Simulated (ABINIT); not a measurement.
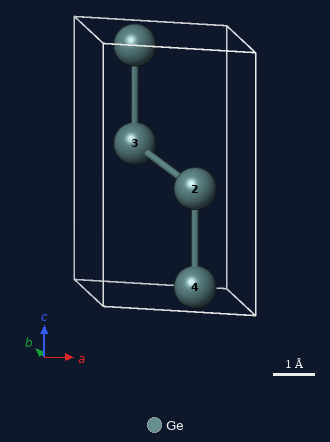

The structure as given in the input (ball-and-stick view of the cell of the calculation, seen slightly off an axis; atoms are numbered from 1 in the order of the input). An atom can appear more than once, as a periodic image. Near neighbours in the periodic cell (some may lie outside the picture): Ge has 4 Ge at 2.45 to 2.47 Å.

**Ge: dielectric calculation (part 1 of 3)**

- system: Ge (4 atoms in the cell)
- method: Kohn-Sham DFT of a periodic cell, LDA, PseudoDojo NC SR LDA v0.4.1 standard, no spin polarisation (ABINIT 10.8.3)

The structure derives from a Materials Project entry.

### Output
```
.Version 10.8.3 of ABINIT
 DATASET    1 : space group P6_3/m m c (#194); Bravais hP (primitive hexag.)
================================================================================
 Values of the parameters that define the memory need for DATASET  1.
     intxc =       0    ionmov =       0      iscf =       7    lmnmax =       6
     lnmax =       6     mgfft =      72  mpssoang =       3    mqgrid =    3322
     natom =       4  nloc_mem =       1    nspden =       1   nspinor =       1
    nsppol =       1      nsym =      24    n1xccc =    2501    ntypat =       1
    occopt =       1   xclevel =       1
       mpw =        6117          nfft =      145800          nkpt =          14
================================================================================
================================================================================

 DATASET    2 : space group P6_3/m m c (#194); Bravais hP (primitive hexag.)
================================================================================
 Values of the parameters that define the memory need for DATASET  2 (RF).
     intxc =       0      iscf =      -3    lmnmax =       6     lnmax =       6
     mgfft =      72  mpssoang =       3    mqgrid =    3322     natom =       4
  nloc_mem =       1    nspden =       1   nspinor =       1    nsppol =       1
      nsym =      24    n1xccc =    2501    ntypat =       1    occopt =       1
   xclevel =       1
      nfft =      145800          nkpt =          72
================================================================================
================================================================================

 DATASET    3 : space group P6_3/m m c (#194); Bravais hP (primitive hexag.)
================================================================================
 Values of the parameters that define the memory need for DATASET  3 (RF).
     intxc =       0      iscf =       7    lmnmax =       6     lnmax =       6
     mgfft =      72  mpssoang =       3    mqgrid =    3322     natom =       4
  nloc_mem =       1    nspden =       1   nspinor =       1    nsppol =       1
      nsym =      24    n1xccc =    2501    ntypat =       1    occopt =       1
   xclevel =       1
      nfft =      145800          nkpt =          72
================================================================================
================================================================================

--------------------------------------------------------------------------------
------------- Echo of variables that govern the present computation ------------
--------------------------------------------------------------------------------
 -outvars: echo values of preprocessed input variables --------
            acell      1.8897261259E+00  1.8897261259E+00  1.8897261259E+00 Bohr
              amu      7.26100000E+01
           diemac      6.00000000E+00
             ecut      3.50000000E+01 Hartree
           getddk1          0
           getddk2          0
           getddk3          2
           getwfk1          0
           getwfk2          1
           getwfk3          1
             iscf1          7
             iscf2         -3
             iscf3          7
              ixc           7
           jdtset        1    2    3
                       outvar_i_n : Printing only first  50 k-points.
           kptopt1          1
           kptopt2          2
           kptopt3          2
         kptrlatt        6    0    0      0    6    0      0    0    4
          kptrlen      4.53260544E+01
            natom           4
            nband1         28
            nband2         28
            nband3         28
           ndtset           3
            ngfft          45      45      72
             nkpt1         14
             nkpt2         72
             nkpt3         72
             nqpt1          0
             nqpt2          1
             nqpt3          1
            nstep          80
             nsym          24
           ntypat           1
        optdriver1          0
        optdriver2          1
        optdriver3          1
           prtden           0
        prtebands           0
           prteig           0
            prtwf1          1
            prtwf2          1
            prtwf3          0
           rfelfd1          0
           rfelfd2          2
           rfelfd3          3
            rprim      3.9975858431E+00  0.0000000000E+00  0.0000000000E+00
                      -1.9987929216E+00  3.4620108940E+00  0.0000000000E+00
                       0.0000000000E+00  0.0000000000E+00  6.5993779500E+00
           shiftk      0.00000000E+00  0.00000000E+00  5.00000000E-01
          spgroup         194
           tolvrs1     1.00000000E-15
           tolvrs2     0.00000000E+00
           tolvrs3     1.00000000E-08
           tolwfr1     0.00000000E+00
           tolwfr2     1.00000000E-18
           tolwfr3     0.00000000E+00
            typat      1  1  1  1
                       outvars : Printing only first  50 k-points.
           xangst     -3.3333590531E-11  2.3080072627E+00  6.1842688277E+00
                       1.9987929215E+00  1.1540036313E+00  2.8845798527E+00
                      -3.3333590531E-11  2.3080072627E+00  3.7147980973E+00
                       1.9987929215E+00  1.1540036313E+00  4.1510912228E-01
            xcart     -6.2991356897E-11  4.3615016230E+00  1.1686574373E+01
                       3.7771712041E+00  2.1807508115E+00  5.4510659100E+00
                      -6.2991356897E-11  4.3615016230E+00  7.0199510169E+00
                       3.7771712041E+00  2.1807508115E+00  7.8444255347E-01
             xred      3.3333333333E-01  6.6666666667E-01  9.3709875000E-01
                       6.6666666667E-01  3.3333333333E-01  4.3709875000E-01
                       3.3333333333E-01  6.6666666667E-01  5.6290125000E-01
                       6.6666666667E-01  3.3333333333E-01  6.2901250000E-02
            znucl       32.00000

================================================================================

 chkinp: Checking input parameters for consistency, jdtset=   1.

 chkinp: Checking input parameters for consistency, jdtset=   2.

 chkinp: Checking input parameters for consistency, jdtset=   3.

================================================================================
== DATASET  1 ==================================================================

--- !DatasetInfo
iteration_state: {dtset: 1, }
dimensions: {natom: 4, nkpt: 14, mband: 28, nsppol: 1, nspinor: 1, nspden: 1, mpw: 6117, }
cutoff_energies: {ecut:  35.0, pawecutdg:  -1.0, }
electrons: {nelect:   5.60000000E+01, charge:   0.00000000E+00, occopt:   1.00000000E+00, tsmear:   1.00000000E-02, }
meta: {optdriver: 0, ionmov: 0, optcell: 0, iscf: 7, paral_kgb: 0, }
...

 Exchange-correlation functional for the present dataset will be:
  LDA: Perdew-Wang 92 LSD fit to Ceperley-Alder data - ixc=7
  J.P.Perdew and Y.Wang, PRB 45, 13244 (1992)

 Real(R)+Recip(G) space primitive vectors, cartesian coordinates (Bohr,Bohr^-1):
 R(1)=  7.5543424  0.0000000  0.0000000  G(1)=  0.1323742  0.0764263  0.0000000
 R(2)= -3.7771712  6.5422524  0.0000000  G(2)=  0.0000000  0.1528526  0.0000000
 R(3)=  0.0000000  0.0000000 12.4710169  G(3)=  0.0000000  0.0000000  0.0801859
 Unit cell volume ucvol=  6.1634777E+02 bohr^3
 Angles (23,13,12)=  9.00000000E+01  9.00000000E+01  1.20000000E+02 degrees

 getcut: wavevector=  0.0000  0.0000  0.0000  ngfft=  45  45  72
         ecut(hartree)=     35.000   => boxcut(ratio)=   2.16786

--- Pseudopotential description ------------------------------------------------
- pspini: atom type   1  psp file is ./Ge.upf
  32.00000  14.00000  201201                  znucl, zion, pspdat
12 -1012 2 -1 1524                            pspcod,pspxc,lmax,lloc,mmax
     nproj     2     2     2

   6.78615238E+03                                ecore*ucvol(ha*bohr**3)
--------------------------------------------------------------------------------

================================================================================

--- !BeginCycle
iteration_state: {dtset: 1, }
solver: {iscf: 7, nstep: 80, nline: 4, wfoptalg: 0, }
tolerances: {tolvrs: 1.00E-15, }
...

     iter   Etot(hartree)      deltaE(h)  residm     vres2
 ETOT  1  -343.82820852981    -3.438E+02 8.040E-01 7.095E+03
 ETOT  2  -355.29112375863    -1.146E+01 1.304E-01 9.385E+03
 ETOT  3  -356.61697250348    -1.326E+00 5.610E-02 2.188E+03
 ETOT  4  -356.76110082191    -1.441E-01 1.437E-02 1.233E+03
 ETOT  5  -356.85936507056    -9.826E-02 2.040E-03 5.297E+02
 ETOT  6  -356.91709715044    -5.773E-02 1.627E-03 1.179E+02
 ETOT  7  -356.93218863238    -1.509E-02 1.930E-04 1.221E+01
 ETOT  8  -356.93396904505    -1.780E-03 9.992E-05 1.070E-01
 ETOT  9  -356.93398911338    -2.007E-05 6.172E-05 3.321E-02
 ETOT 10  -356.93399850197    -9.389E-06 5.536E-05 8.850E-06
 ETOT 11  -356.93400156629    -3.064E-06 3.480E-05 2.646E-06
 ETOT 12  -356.93400360818    -2.042E-06 2.712E-05 6.511E-07
 ETOT 13  -356.93400497317    -1.365E-06 1.527E-05 9.736E-08
 ETOT 14  -356.93400588230    -9.091E-07 1.217E-05 1.179E-07
 ETOT 15  -356.93400648683    -6.045E-07 6.879E-06 5.388E-10
 ETOT 16  -356.93400688790    -4.011E-07 5.370E-06 3.276E-08
 ETOT 17  -356.93400715381    -2.659E-07 3.037E-06 4.240E-08
 ETOT 18  -356.93400732999    -1.762E-07 2.353E-06 3.214E-08
 ETOT 19  -356.93400744672    -1.167E-07 1.335E-06 9.702E-10
 ETOT 20  -356.93400752403    -7.731E-08 1.027E-06 3.992E-08
 ETOT 21  -356.93400757525    -5.122E-08 5.854E-07 2.937E-08
 ETOT 22  -356.93400760919    -3.394E-08 4.474E-07 3.356E-08
 ETOT 23  -356.93400763168    -2.249E-08 2.563E-07 3.023E-08
 ETOT 24  -356.93400764660    -1.492E-08 1.947E-07 9.583E-09
 ETOT 25  -356.93400765650    -9.894E-09 1.121E-07 4.367E-09
 ETOT 26  -356.93400766305    -6.556E-09 8.468E-08 1.426E-09
 ETOT 27  -356.93400766740    -4.343E-09 4.904E-08 2.098E-09
 ETOT 28  -356.93400767029    -2.894E-09 3.683E-08 1.420E-09
 ETOT 29  -356.93400767221    -1.914E-09 2.144E-08 4.076E-08
 ETOT 30  -356.93400767347    -1.269E-09 1.602E-08 4.821E-09
 ETOT 31  -356.93400767433    -8.589E-10 9.384E-09 4.128E-10
 ETOT 32  -356.93400767489    -5.599E-10 6.971E-09 3.848E-10
 ETOT 33  -356.93400767525    -3.606E-10 4.109E-09 1.119E-09
 ETOT 34  -356.93400767551    -2.541E-10 3.038E-09 7.797E-10
 ETOT 35  -356.93400767566    -1.486E-10 1.800E-09 3.737E-12
 ETOT 36  -356.93400767579    -1.289E-10 1.324E-09 2.150E-12
 ETOT 37  -356.93400767584    -5.929E-11 7.898E-10 1.397E-12
 ETOT 38  -356.93400767590    -5.855E-11 5.775E-10 6.844E-13
 ETOT 39  -356.93400767594    -3.530E-11 3.468E-10 2.191E-14
 ETOT 40  -356.93400767595    -1.125E-11 2.523E-10 2.215E-14
 ETOT 41  -356.93400767596    -1.273E-11 1.524E-10 3.263E-14
 ETOT 42  -356.93400767598    -1.802E-11 1.103E-10 7.635E-14
 ETOT 43  -356.93400767598     2.672E-12 6.704E-11 1.831E-13
 ETOT 44  -356.93400767599    -1.575E-11 4.828E-11 1.643E-13
 ETOT 45  -356.93400767601    -1.444E-11 2.952E-11 1.908E-13
 ETOT 46  -356.93400767601    -7.958E-13 2.116E-11 2.600E-13
 ETOT 47  -356.93400767599     2.228E-11 1.301E-11 1.526E-13
 ETOT 48  -356.93400767600    -1.262E-11 9.280E-12 1.424E-13
 ETOT 49  -356.93400767600     3.411E-12 5.740E-12 2.315E-13
 ETOT 50  -356.93400767599     1.592E-12 4.074E-12 1.598E-13
 ETOT 51  -356.93400767599     6.821E-13 2.534E-12 1.374E-13
 ETOT 52  -356.93400767600    -1.819E-12 1.790E-12 2.290E-13
 ETOT 53  -356.93400767600    -9.322E-12 1.120E-12 5.107E-14
 ETOT 54  -356.93400767599     1.199E-11 7.871E-13 6.937E-14
 ETOT 55  -356.93400767600    -3.240E-12 4.952E-13 4.051E-14
 ETOT 56  -356.93400767600    -6.025E-12 3.463E-13 5.081E-14
 ETOT 57  -356.93400767600     5.457E-12 2.191E-13 1.257E-13
 ETOT 58  -356.93400767600     1.307E-12 1.525E-13 8.208E-14
 ETOT 59  -356.93400767601    -1.620E-11 9.693E-14 2.557E-14
 ETOT 60  -356.93400767600     1.251E-11 6.716E-14 4.683E-16

 At SCF step   60       vres2   =  4.68E-16 < tolvrs=  1.00E-15 =>converged.

 Cartesian components of stress tensor (hartree/bohr^3)
  sigma(1 1)=  1.21487834E-04  sigma(3 2)=  0.00000000E+00
  sigma(2 2)=  1.21487833E-04  sigma(3 1)=  0.00000000E+00
  sigma(3 3)=  1.47757397E-04  sigma(2 1)=  2.59749844E-13

--- !ResultsGS
iteration_state: {dtset: 1, }
comment   : Summary of ground state results
lattice_vectors:
- [  7.5543424,   0.0000000,   0.0000000, ]
- [ -3.7771712,   6.5422524,   0.0000000, ]
- [  0.0000000,   0.0000000,  12.4710169, ]
lattice_lengths: [   7.55434,    7.55434,   12.47102, ]
lattice_angles: [ 90.000,  90.000, 120.000, ] # degrees, (23, 13, 12)
lattice_volume:   6.1634777E+02
convergence: {deltae:  1.251E-11, res2:  4.683E-16, residm:  6.716E-14, diffor: null, }
etotal    :  -3.56934008E+02
entropy   :   0.00000000E+00
fermie    :   1.40806373E-01
cartesian_stress_tensor: # hartree/bohr^3
- [  1.21487834E-04,   2.59749844E-13,   0.00000000E+00, ]
- [  2.59749844E-13,   1.21487833E-04,   0.00000000E+00, ]
- [  0.00000000E+00,   0.00000000E+00,   1.47757397E-04, ]
pressure_GPa:  -3.8319E+00
xred      :
- [  3.3333E-01,   6.6667E-01,   9.3710E-01, Ge]
- [  6.6667E-01,   3.3333E-01,   4.3710E-01, Ge]
- [  3.3333E-01,   6.6667E-01,   5.6290E-01, Ge]
- [  6.6667E-01,   3.3333E-01,   6.2901E-02, Ge]
cartesian_forces: # hartree/bohr
- [  1.06931024E-28,  -2.05788851E-29,   6.51894203E-04, ]
- [  2.49505722E-28,   2.26367736E-28,   6.51894203E-04, ]
- [ -1.31881596E-27,  -1.33762753E-27,  -6.51894203E-04, ]
- [  9.62379213E-28,   1.13183868E-27,  -6.51894203E-04, ]
force_length_stats: {min:   6.51894203E-04, max:   6.51894203E-04, mean:   6.51894203E-04, }
...

 Integrated electronic density in atomic spheres:
 ------------------------------------------------
 Atom  Sphere_radius  Integrated_density
    1        2.00000         11.57757841
    2        2.00000         11.57757841
    3        2.00000         11.57757841
    4        2.00000         11.57757841
================================================================================

 ----iterations are completed or convergence reached----
```
